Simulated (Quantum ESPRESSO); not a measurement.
# Bands by layer and vacuum level of bilayer P, part 4 of 5

How far below the vacuum do the levels of bilayer P lie, and where along the normal do they sit?

Quantum ESPRESSO 7.5; DFT, PBEsol, plane waves, ultrasoft GBRV pseudopotentials, scalar-relativistic.

So far: Set-up; Relaxation; Self-consistent run; Planar potential and vacuum level; Projected DOS and spectra.

### Step 5. Projected DOS and spectra (continued)

The intensity has structure finer than the step of the table below, so its rows give means over 2 eV, whole bins alone (the curve runs from -16.3 to 1.47 eV). Peaks (eV: height): P K-beta -3.9: 100.0; P K-beta, E along x -3.8: 112; P K-beta, E along y -10.3: 30.9, -5.8: 97.3, -4.0: 98.0; P K-beta, E along z -1.9: 144; P L2,3 -13.0: 99.8, -10.0: 96.6, -1.8: 37.3.

Shapes are the site's partial DOS without matrix elements, which overweights lines from ligand s bands. Intensity against emission energy less the core level's binding energy, zero at the Fermi level; means over each step; values in % of the unpolarised maximum:

```csv
emission energy less the core level's binding energy (eV),P K-beta,"P K-beta, E along x","P K-beta, E along y","P K-beta, E along z","P L2,3"
-14,13.7,14.8,15.3,11.0,76.6
-12,13.2,10.9,18.4,10.2,55.7
-10,23.4,23.5,25.6,21.1,71.9
-8,25.6,26.4,24.1,26.4,32.2
-6,75.4,75.0,84.2,66.8,24.2
-4,91.2,99.0,87.2,87.4,26.6
-2,80.3,81.4,42.1,117,28.7
0,14.8,14.7,5.44,23.7,2.88
```

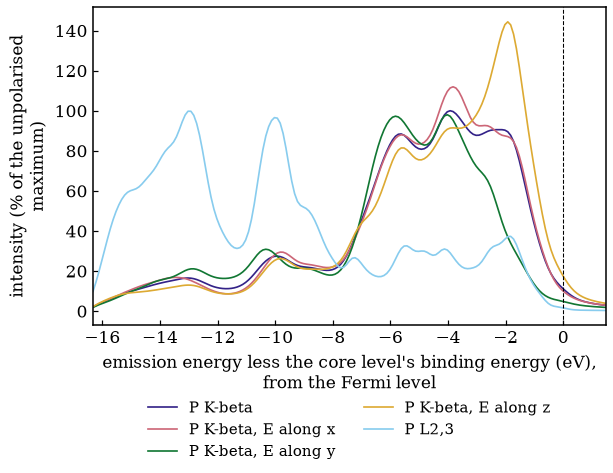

Intensity, plotted against emission energy less the core level's binding energy.

Sums over each group's atoms; left-over states aren't shared out by site. Site centres, by row:

```csv
group,element,shell,occupied states,centre of occupied part (eV),centre up to the window's top (eV)
layer 1,P,3s,3.257,-10.16,-9.14
layer 1,P,3p,6.572,-5.242,-3.77
layer 2,P,3s,3.277,-10.15,-9.119
layer 2,P,3p,6.574,-5.428,-3.885
layer 3,P,3s,3.277,-10.15,-9.119
layer 3,P,3p,6.574,-5.428,-3.885
other layers,P,3s,3.257,-10.16,-9.14
other layers,P,3p,6.572,-5.242,-3.77
```

Recipe: projected DOS times atomic cross section and asymmetry factor (linear light, 0° from the polarisation), occupied states only, Fermi edge at 300 K, a Lorentzian width of 0.05 eV growing by 0.03 eV per eV of binding energy, and a resolution of 0.6 eV. Each atom is damped by exp[−depth/(λ cos θ)], θ = 30° from the normal, λ from the universal curve. Curves are cut 10 eV under the photon energy, above any shell that the free atom's threshold puts out of reach, or at the lower edge of the window: 11.2 eV at 21.2 eV, 16.4 eV at 60 eV, 16.4 eV at 150 eV, 16.4 eV at 1486.7 eV and 16.4 eV at 8047.8 eV. Matrix elements of the solid and inelastic losses aren't modelled, nor non-dipole terms, which matter above 3 keV.

Share of each shell in the spectrum's area (%), by photon energy:

```csv
shell,21.2 eV,60 eV,150 eV,1486.7 eV,8047.8 eV
P 3s,5.8,41.5,36.8,77.0,96.0
P 3p,94.2,58.5,63.2,23.0,4.0
```

Cross sections used, in Mb an electron:

```csv
shell,21.2 eV,60 eV,150 eV,1486.7 eV,8047.8 eV
P 3s,0.075,0.18,0.054,7.5e-4,1.1e-5
P 3p,0.40,0.17,0.052,1.6e-4,4.8e-7
```

The DOS rests on a finite mesh, so a small value at the Fermi level is uncertain. At the Fermi level the DOS is 0.74 states/eV a cell, and on the broadened curves P 3p holds 85 % of the total there.

### Step 6. Bands by layer

The bands are solved at chosen points on the fixed potential, and their plane-wave coefficients give each state's share by layer.

bands.in

```
&control
  calculation = 'bands'
  prefix = 'pes'
  outdir = './tmp'
  pseudo_dir = './pp'
  verbosity = 'high'
/
&system
  ibrav = 0
  nat = 8
  ntyp = 1
  ecutwfc = 40.0
  ecutrho = 200.0
  occupations = 'smearing'
  nbnd = 30
  smearing = 'fd'
  degauss = 0.00147
/
&electrons
  conv_thr = 4.8e-08
  mixing_beta = 0.3
  electron_maxstep = 120
  mixing_mode = 'local-TF'
  diago_full_acc = .true.
/
ATOMIC_SPECIES
P 30.9738 p_pbesol_v1.5.uspp.F.UPF
CELL_PARAMETERS angstrom
 4.379300180 0.000000000 0.000000000
 0.000000000 3.316400230 0.000000000
 0.000000000 0.000000000 22.372767320
ATOMIC_POSITIONS crystal
P 0.418927060 0.500000000 0.656838860
P 0.081072940 0.000000000 0.656838860
P 0.920408010 0.000000000 0.561901970
P 0.579591990 0.500000000 0.561901970
P 0.420408010 0.000000000 0.438098030
P 0.079591990 0.500000000 0.438098030
P 0.918927060 0.500000000 0.343161140
P 0.581072940 0.000000000 0.343161140
K_POINTS crystal
48
 0.50000000 0.00000000 0.00000000 1
 0.45000000 0.00000000 0.00000000 1
 0.40000000 0.00000000 0.00000000 1
 0.35000000 0.00000000 0.00000000 1
 0.30000000 0.00000000 0.00000000 1
 0.25000000 0.00000000 0.00000000 1
 ! [... 40 more points ...]
 0.50000000 0.07142857 0.00000000 1
 0.50000000 0.03571429 0.00000000 1
```

Run with:

```sh
$ OMP_NUM_THREADS=1 mpirun -n 4 pw.x -nk 4 -in bands.in > bands.out
```

Log:

```text
[banner, memory and clock lines left out]
Program PWSCF v.7.5 starts

          URL

     Atomic positions and unit cell read from directory:
     ./tmp/pes.save/

     Message from routine setup:
     using ibrav=0 with symmetry is DISCOURAGED, use correct ibrav instead

     G-vector sticks info

     bravais-lattice index     =            0
     lattice parameter (alat)  =       8.2757  a.u.
     unit-cell volume          =    2192.7441 (a.u.)^3
     number of atoms/cell      =            8
     number of atomic types    =            1
     number of electrons       =        40.00
     number of Kohn-Sham states=           30
     kinetic-energy cutoff     =      40.0000  Ry
     charge density cutoff     =     200.0000  Ry
     Exchange-correlation= SLA  PW   PSX  PSC
                           (   1   4  10   8   0   0   0)

     celldm(1)=   8.275678  celldm(2)=   0.000000  celldm(3)=   0.000000
     celldm(4)=   0.000000  celldm(5)=   0.000000  celldm(6)=   0.000000

     crystal axes: (cart. coord. in units of alat)
               a(1) = (   1.000000   0.000000   0.000000 )
               a(2) = (   0.000000   0.757290   0.000000 )
               a(3) = (   0.000000   0.000000   5.108754 )

     reciprocal axes: (cart. coord. in units 2 pi/alat)
               b(1) = (  1.000000  0.000000  0.000000 )
               b(2) = (  0.000000  1.320498  0.000000 )
               b(3) = (  0.000000  0.000000  0.195742 )

     PseudoPot. # 1 for P  read from file:
     ./pp/p_pbesol_v1.5.uspp.F.UPF
     Pseudo is Ultrasoft + core correction, Zval =  5.0
     Generated by new atomic code, or converted to UPF format
     Using radial grid of  903 points,  6 beta functions with:
                l(1) =   0
                l(2) =   0
                l(3) =   1
                l(4) =   1
                l(5) =   2
                l(6) =   2
     Q(r) pseudized with  8 coefficients,  rinner =    1.300   1.300   1.300
                                                       1.300   1.300

     atomic species   valence    mass     pseudopotential
     P                 5.00    30.97380     P ( 1.00)

      8 Sym. Ops., with inversion, found ( 6 have fractional translation)

                                    s                        frac. trans.

      isym =  1     identity

 cryst.   s( 1) = (     1          0          0      )
                  (     0          1          0      )
                  (     0          0          1      )

 cart.    s( 1) = (  1.0000000  0.0000000  0.0000000 )
                  (  0.0000000  1.0000000  0.0000000 )
                  (  0.0000000  0.0000000  1.0000000 )

      isym =  2     180 deg rotation - cart. axis [0,0,1]

 cryst.   s( 2) = (    -1          0          0      )    f =(  0.5000000 )
                  (     0         -1          0      )       (  0.5000000 )
                  (     0          0          1      )       (  0.0000000 )

 cart.    s( 2) = ( -1.0000000  0.0000000  0.0000000 )    f =(  0.5000000 )
                  (  0.0000000 -1.0000000  0.0000000 )       (  0.3786450 )
                  (  0.0000000  0.0000000  1.0000000 )       (  0.0000000 )

      isym =  3     180 deg rotation - cart. axis [0,1,0]

 cryst.   s( 3) = (    -1          0          0      )    f =(  0.0000000 )
                  (     0          1          0      )       (  0.5000000 )
                  (     0          0         -1      )       ( -0.0000000 )

 cart.    s( 3) = ( -1.0000000  0.0000000  0.0000000 )    f =(  0.0000000 )
                  (  0.0000000  1.0000000  0.0000000 )       (  0.3786450 )
                  (  0.0000000  0.0000000 -1.0000000 )       ( -0.0000000 )

      isym =  4     180 deg rotation - cart. axis [1,0,0]

 cryst.   s( 4) = (     1          0          0      )    f =( -0.5000000 )
                  (     0         -1          0      )       (  0.0000000 )
                  (     0          0         -1      )       ( -0.0000000 )

 cart.    s( 4) = (  1.0000000  0.0000000  0.0000000 )    f =( -0.5000000 )
                  (  0.0000000 -1.0000000  0.0000000 )       (  0.0000000 )
                  (  0.0000000  0.0000000 -1.0000000 )       ( -0.0000000 )

      isym =  5     inversion

 cryst.   s( 5) = (    -1          0          0      )    f =(  0.0000000 )
                  (     0         -1          0      )       (  0.5000000 )
                  (     0          0         -1      )       ( -0.0000000 )

 cart.    s( 5) = ( -1.0000000  0.0000000  0.0000000 )    f =(  0.0000000 )
                  (  0.0000000 -1.0000000  0.0000000 )       (  0.3786450 )
                  (  0.0000000  0.0000000 -1.0000000 )       ( -0.0000000 )

      isym =  6     inv. 180 deg rotation - cart. axis [0,0,1]

 cryst.   s( 6) = (     1          0          0      )    f =( -0.5000000 )
                  (     0          1          0      )       (  0.0000000 )
                  (     0          0         -1      )       ( -0.0000000 )

 cart.    s( 6) = (  1.0000000  0.0000000  0.0000000 )    f =( -0.5000000 )
                  (  0.0000000  1.0000000  0.0000000 )       (  0.0000000 )
                  (  0.0000000  0.0000000 -1.0000000 )       ( -0.0000000 )

      isym =  7     inv. 180 deg rotation - cart. axis [0,1,0]

 cryst.   s( 7) = (     1          0          0      )
                  (     0         -1          0      )
                  (     0          0          1      )

 cart.    s( 7) = (  1.0000000  0.0000000  0.0000000 )
                  (  0.0000000 -1.0000000  0.0000000 )
                  (  0.0000000  0.0000000  1.0000000 )

      isym =  8     inv. 180 deg rotation - cart. axis [1,0,0]

 cryst.   s( 8) = (    -1          0          0      )    f =(  0.5000000 )
                  (     0          1          0      )       (  0.5000000 )
                  (     0          0          1      )       (  0.0000000 )

 cart.    s( 8) = ( -1.0000000  0.0000000  0.0000000 )    f =(  0.5000000 )
                  (  0.0000000  1.0000000  0.0000000 )       (  0.3786450 )
                  (  0.0000000  0.0000000  1.0000000 )       (  0.0000000 )

   Cartesian axes

     site n.     atom                  positions (alat units)
         1        P      tau(   1) = (   0.4189271   0.3786450   3.3556282  )
         2        P      tau(   2) = (   0.0810729   0.0000000   3.3556282  )
         3        P      tau(   3) = (   0.9204080   0.0000000   2.8706189  )
         4        P      tau(   4) = (   0.5795920   0.3786450   2.8706189  )
         5        P      tau(   5) = (   0.4204080   0.0000000   2.2381351  )
         6        P      tau(   6) = (   0.0795920   0.3786450   2.2381351  )
         7        P      tau(   7) = (   0.9189271   0.3786450   1.7531258  )
[...]
k(   15) = (   0.0000000   0.1886426   0.0000000), wk =   0.0416667
        k(   16) = (   0.0000000   0.2358032   0.0000000), wk =   0.0416667
[...]
cryst. coord.
[...]
k(   41) = (   0.5000000   0.2857143   0.0000000), wk =   0.0416667
        k(   42) = (   0.5000000   0.2500000   0.0000000), wk =   0.0416667
        k(   43) = (   0.5000000   0.2142857   0.0000000), wk =   0.0416667
        k(   44) = (   0.5000000   0.1785714   0.0000000), wk =   0.0416667
        k(   45) = (   0.5000000   0.1428571   0.0000000), wk =   0.0416667
        k(   46) = (   0.5000000   0.1071429   0.0000000), wk =   0.0416667
        k(   47) = (   0.5000000   0.0714286   0.0000000), wk =   0.0416667
        k(   48) = (   0.5000000   0.0357143   0.0000000), wk =   0.0416667

     Dense  grid:   104675 G-vectors     FFT dimensions: (  40,  30, 192)

     Smooth grid:    75031 G-vectors     FFT dimensions: (  36,  30, 180)

     Dynamical RAM for                 wfc:       4.29 MB

     Dynamical RAM for     wfc (w. buffer):       4.29 MB

     Dynamical RAM for           str. fact:       1.60 MB

     Dynamical RAM for           local pot:       0.00 MB

     Dynamical RAM for          nlocal pot:      20.58 MB

     Dynamical RAM for                qrad:       1.14 MB

     Dynamical RAM for          rho,v,vnew:      10.07 MB

     Dynamical RAM for           G-vectors:       6.56 MB

     Dynamical RAM for          h,s,v(r/c):       0.16 MB

     Dynamical RAM for          <psi|beta>:       0.07 MB

     Dynamical RAM for                 psi:       8.58 MB

     Dynamical RAM for                hpsi:       8.58 MB

     Dynamical RAM for                spsi:       8.58 MB

     Dynamical RAM for      wfcinit/wfcrot:       8.60 MB

     Dynamical RAM for           addusdens:      78.66 MB

     The potential is recalculated from file :
     ./tmp/pes.save/charge-density

     negative rho (up, down):  3.194E-04 0.000E+00
     Starting wfcs are   32 randomized atomic wfcs

     Band Structure Calculation
     Davidson diagonalization with overlap

     Computing kpt #:     1  of    12 on this pool

     Computing kpt #:     2  of    12 on this pool

     Computing kpt #:     3  of    12 on this pool

     Computing kpt #:     4  of    12 on this pool

     Computing kpt #:     5  of    12 on this pool

     Computing kpt #:     6  of    12 on this pool

     Computing kpt #:     7  of    12 on this pool

     Computing kpt #:     8  of    12 on this pool

     Computing kpt #:     9  of    12 on this pool

     Computing kpt #:    10  of    12 on this pool

     Computing kpt #:    11  of    12 on this pool

     Computing kpt #:    12  of    12 on this pool

     ethr =  1.20E-10,  avg # of iterations = 88.5

     End of band structure calculation

          k = 0.5000 0.0000 0.0000 (  9352 PWs)   bands (ev):

   -13.3857 -13.3857 -13.2622 -13.2622  -8.4362  -8.4362  -7.7161  -7.7161
    -3.3390  -3.3390  -2.0644  -2.0644  -2.0051  -2.0051  -1.7805  -1.7805
    -0.4574  -0.4574  -0.1170  -0.1170   2.5048   2.5048   2.6085   2.6085
     3.6711   3.6711   4.0508   4.0508   4.0909   4.0909

          k = 0.4500 0.0000 0.0000 (  9342 PWs)   bands (ev):

   -13.6206 -13.4700 -13.1354 -13.0571  -8.6402  -8.2035  -7.9351  -7.4436
    -3.6077  -3.0487  -2.2309  -2.1415  -2.0555  -1.8961  -1.8747  -1.5366
    -0.8363  -0.5310  -0.0599   0.2294   2.3833   2.5378   2.5522   2.6215
     3.5526   3.7774   3.8680   3.9904   4.2042   4.3014

          k = 0.4000 0.0000 0.0000 (  9360 PWs)   bands (ev):

   -13.8410 -13.6664 -12.8831 -12.8578  -8.7901  -8.2080  -7.8353  -7.1429
    -3.8465  -2.7596  -2.3919  -2.3170  -2.2771  -1.7543  -1.7332  -1.5638
    -0.9612  -0.9426   0.2495   0.4786   2.2606   2.4399   2.4444   2.6329
     3.4821   3.6309   3.7220   4.1479   4.3285   4.5609

          k = 0.3500 0.0000 0.0000 (  9356 PWs)   bands (ev):

   -14.0418 -13.8493 -12.6750 -12.6331  -8.8775  -8.3576  -7.5099  -6.8256
    -4.0485  -2.6956  -2.5426  -2.4075  -2.3655  -1.9511  -1.6486  -1.5806
    -1.3284  -0.7276   0.4150   0.5493   2.1985   2.3374   2.3513   2.5962
     3.3476   3.4670   3.6531   4.1511   4.4114   4.6796

          k = 0.3000 0.0000 0.0000 (  9369 PWs)   bands (ev):

   -14.2203 -14.0142 -12.5178 -12.3947  -8.8976  -8.4713  -7.1418  -6.5070
    -4.2043  -2.9498  -2.6796  -2.5283  -2.4000  -2.2360  -1.5607  -1.5497
    -1.4436  -0.4243   0.3659   0.4023   2.1203   2.3735   2.3782   2.5270
     3.0425   3.5063   3.6247   3.8197   4.7197   4.9086

          k = 0.2500 0.0000 0.0000 (  9389 PWs)   bands (ev):

   -14.3744 -14.1580 -12.3924 -12.1781  -8.8513  -8.5377  -6.7465  -6.2112
[...]
2.7399   3.4761   3.5937   3.6388   5.0590   5.1449

          k = 0.2000 0.0000 0.0000 (  9403 PWs)   bands (ev):

[...]
2.8095   3.1326   3.6878   3.7169   5.2582   5.4173

          k = 0.1500 0.0000 0.0000 (  9407 PWs)   bands (ev):

[...]
2.8827   3.0276   3.7581   3.8575   5.1745   5.3346

          k = 0.1000 0.0000 0.0000 (  9397 PWs)   bands (ev):

[...]
2.9949   3.2011   3.8310   3.9904   5.0622   5.2285

          k = 0.0500 0.0000 0.0000 (  9417 PWs)   bands (ev):

[...]
3.0610   3.3101   3.8860   4.0872   4.9861   5.1622

          k = 0.0000 0.0000 0.0000 (  9433 PWs)   bands (ev):

[...]
3.0827   3.3471   3.9065   4.1229   4.9597   5.1395

          k = 0.0000 0.0472 0.0000 (  9421 PWs)   bands (ev):

[...]
3.2101   3.4757   3.7982   4.0309   4.9808   5.1564

          k = 0.0000 0.0943 0.0000 (  9411 PWs)   bands (ev):

[...]
3.5196   3.5597   3.7825   3.8147   5.0355   5.2070

          k = 0.0000 0.1415 0.0000 (  9389 PWs)   bands (ev):

[...]
3.1776   3.4363   4.0459   4.2469   5.1076   5.2903

          k = 0.0000 0.1886 0.0000 (  9383 PWs)   bands (ev):

[...]
3.5336   3.8431   4.5016   4.5856   5.1033   5.4018

          k = 0.0000 0.2358 0.0000 (  9389 PWs)   bands (ev):

[...]
4.2986   4.4680   4.5133   4.6426   4.7483   5.3976

[...]
k = 0.5000 0.3773 0.0000 (  9344 PWs)   bands (ev):

[...]
4.2106   4.2106   4.6843   4.6843   5.9105   5.9105

          k = 0.5000 0.3301 0.0000 (  9330 PWs)   bands (ev):

[...]
4.1958   4.1958   4.8885   4.8885   5.8892   5.8892

          k = 0.5000 0.2830 0.0000 (  9322 PWs)   bands (ev):

[...]
4.1392   4.1392   5.0227   5.0227   5.6901   5.6901

          k = 0.5000 0.2358 0.0000 (  9340 PWs)   bands (ev):

[...]
3.9979   3.9979   4.9832   4.9832   5.2626   5.2626

          k = 0.5000 0.1886 0.0000 (  9348 PWs)   bands (ev):

[...]
3.7635   3.7635   4.5671   4.5671   4.8451   4.8451

          k = 0.5000 0.1415 0.0000 (  9364 PWs)   bands (ev):

[...]
-3.3841  -3.3841  -3.0700  -3.0700  -3.0373  -3.0373  -1.7010  -1.7010
    -0.1673  -0.1673  -0.0848  -0.0848   2.9258   2.9258   3.1737   3.1737
     3.6045   3.6045   4.1405   4.1405   4.5739   4.5739

          k = 0.5000 0.0943 0.0000 (  9368 PWs)   bands (ev):

   -13.3277 -13.3277 -13.2044 -13.2044  -8.3998  -8.3998  -7.6892  -7.6892
    -3.3173  -3.3173  -2.6492  -2.6492  -2.5679  -2.5679  -1.7243  -1.7243
    -0.2189  -0.2189  -0.0480  -0.0480   2.7323   2.7323   2.8981   2.8981
     3.6667   3.6667   3.9005   3.9005   4.3852   4.3852

          k = 0.5000 0.0472 0.0000 (  9354 PWs)   bands (ev):

   -13.3712 -13.3712 -13.2477 -13.2477  -8.4269  -8.4269  -7.7091  -7.7091
    -3.3317  -3.3317  -2.2424  -2.2424  -2.1765  -2.1765  -1.7535  -1.7535
    -0.3693  -0.3693  -0.0807  -0.0807   2.5680   2.5680   2.6829   2.6829
     3.6862   3.6862   3.9221   3.9221   4.2271   4.2271

     XML data file, pseudopotentials, collected wavefunctions

                                        0.00s GPU  (    1177 calls)
```

Elapsed: 86 s, on 4 MPI ranks of Intel Xeon 6975P-C (Granite Rapids), shared host.

(Part 4 of 5 ends here.)

[Logs are printed without paths, hosts, clocks, repeated set-up lines and the standing remarks that a program may print on its own settings, such as how far it seeks lower states.]

[Hosts, paths, dates, database ids (printed as entryN), source tags and the programs' standing remarks are cut or masked in the printed files.]

[Maps of the electrostatic potential energy from the unnamed code leave out the sawtooth potential of an applied field or a dipole correction, so their vacuum need not be flat; work functions include it.]
